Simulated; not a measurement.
# LiEu₄B₃N₆: which moments are parallel?

LiEu₄B₃N₆, cubic, space group Im3̄m (No. 229). Collinear spins, LDA+U. Arrows show the moments; their direction in space is only a way to draw them. Other atoms are drawn small. Thin lines mark a cell that repeats in the calculation.

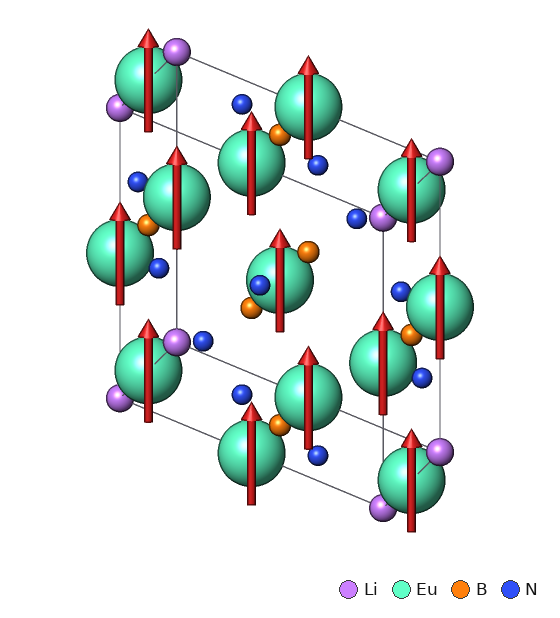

The Eu atoms carry 6.75 μB each, as the program attributes them to the atoms. All Eu moments point the same way: the order is ferromagnetic. One run doesn't tell whether another order has a lower energy.

Measured cost: 12 s on 4 threads of Arm Neoverse V1, shared host (SCF, LDA+U, spin-polarised, LiEu4B3N6, 14 atoms, k-mesh 4×4×4, cutoff 420 eV).
